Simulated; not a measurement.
# Electronic density of states of AgI

AgI, hexagonal, space group P6₃mc (No. 186); a = 4.590 Å and c = 7.520 Å. Calculated with the PBE functional and spin–orbit coupling (a plane-wave cutoff of 420 eV and 6 × 6 × 4 k-points); the density of states was taken on 12 × 12 × 6 k-points. The curves are smoothed (Gaussian, σ = 0.26 eV). Zero is the top of the valence band. Much of the empty weight without a curve is what the projection leaves unassigned; the run counts them as Ag 5p, though other empty shells have a part in them.

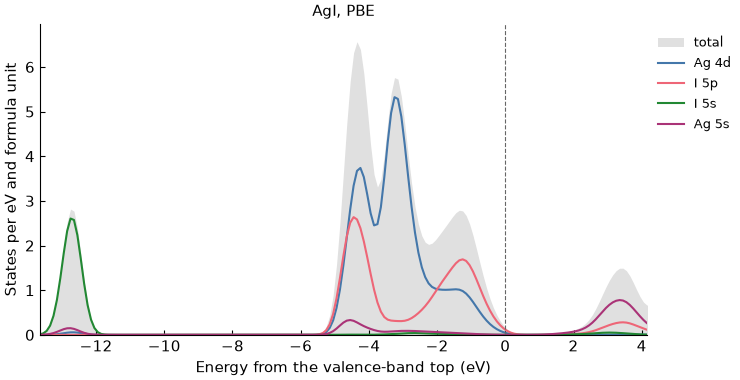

At the top of the valence band, within 1 eV of its edge, the states are mostly I 5p (67 %) with Ag 4d (30 %). Above the gap of 1.1 eV, the first 1.5 eV of empty states are mostly Ag 5s (66 %) with I 5p (17 %) and I 5s (11 %). The filled states in the plot form two groups, 7.6 eV from each other: 16 electrons per formula unit between −4.8 and 0.0 eV (Ag 4d leads) and 2 electrons per formula unit between −13.0 and −12.4 eV (I 5s leads).

PBE as a rule gives too small a gap.

Run time: 54 s on 4 threads of AMD EPYC 9B45 (Zen 5), shared host (SCF, bands and DOS, PBE, spin-orbit, AgI, 4 atoms, k-mesh 6×6×4, cutoff 420 eV, dense mesh 12×12×6).
